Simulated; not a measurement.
# CsLuS₂: zone-centre modes as displacements

CsLuS₂ in the trigonal space group R3̄m. Drawn are two of the zone-centre modes. The arrows give direction and relative size of each atom's displacement. Modes computed with PBEsol by linear response (a plane-wave cutoff of 420 eV and 9 × 9 × 9 k-points), at the computed lattice constants.

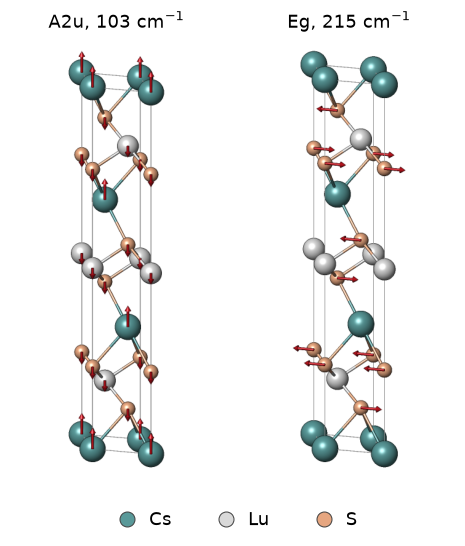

The A2u mode at 103 cm⁻¹: Cs has 64 % of the kinetic energy. It absorbs infrared light. The Eg mode at 215 cm⁻¹ is twofold, so the motion can also point elsewhere; in it the Cs atom and the Lu atom stay at rest and the S atoms move. It absorbs no infrared light. For polar vibrations these are the transverse frequencies; the longitudinal partner, which the crystal's own electric field lifts, lies higher.

The structure is taken as given: this run doesn't tell whether it is the form that the compound takes at room conditions.

The run (DFPT phonons, PBEsol, CsLuS2, 4 atoms, k-mesh 9×9×9, cutoff 420 eV) took 6.5 min on 2 threads of Intel Xeon 6975P-C (Granite Rapids), shared host.
